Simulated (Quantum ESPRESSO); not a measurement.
# Ag: Eliashberg function

Silver (Ag) in the cubic space group Fm3̄m, a = 4.149 Å. Computed with PBE in Quantum ESPRESSO: phonons by linear response on 4 × 4 × 4 wavevectors, at the computed lattice constants.

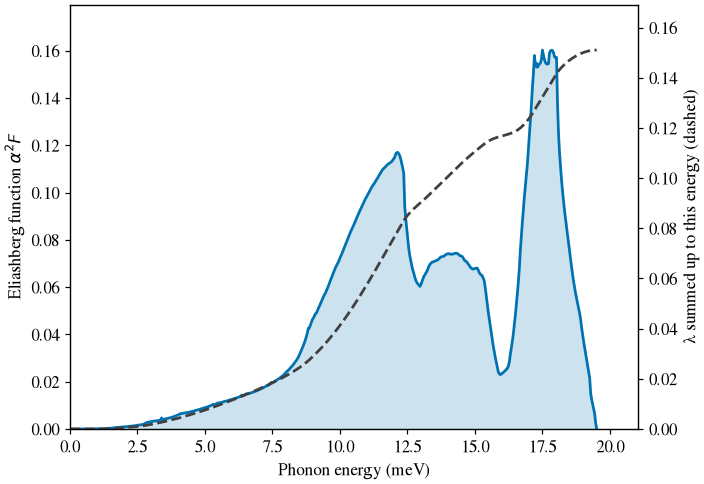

α²F counts the phonons at each energy, weighted by how strongly they scatter electrons at the Fermi level; λ is twice the integral of α²F(ω)/ω. The dashed line ends at λ = 0.15. Half of it comes from phonons under 12.0 meV, although α²F peaks at 17.5 meV: each phonon counts with one over its energy. The logarithmic mean of the phonon energies, weighted by the coupling, is 11.3 meV.

Wall times in the study that this comes from, which may hold more runs than are used here (PBE, Ag, 1 atom, k-mesh 16×16×16, cutoff 82 Ry, q-mesh 4×4×4), on shared hosts:

| program | run | hardware | wall time |
| --- | --- | --- | --- |
| Quantum ESPRESSO's ph.x | phonons by linear response | 4 MPI ranks of Arm Neoverse V1 | 67 min |
| Quantum ESPRESSO's matdyn.x | phonon density of states, Eliashberg function | 1 thread of Arm Neoverse V1 | 22 s |

Each time is that of one step. Some steps read the files of earlier runs, which need not all be listed here.

[This study's Quantum ESPRESSO runs used version 7.5.]
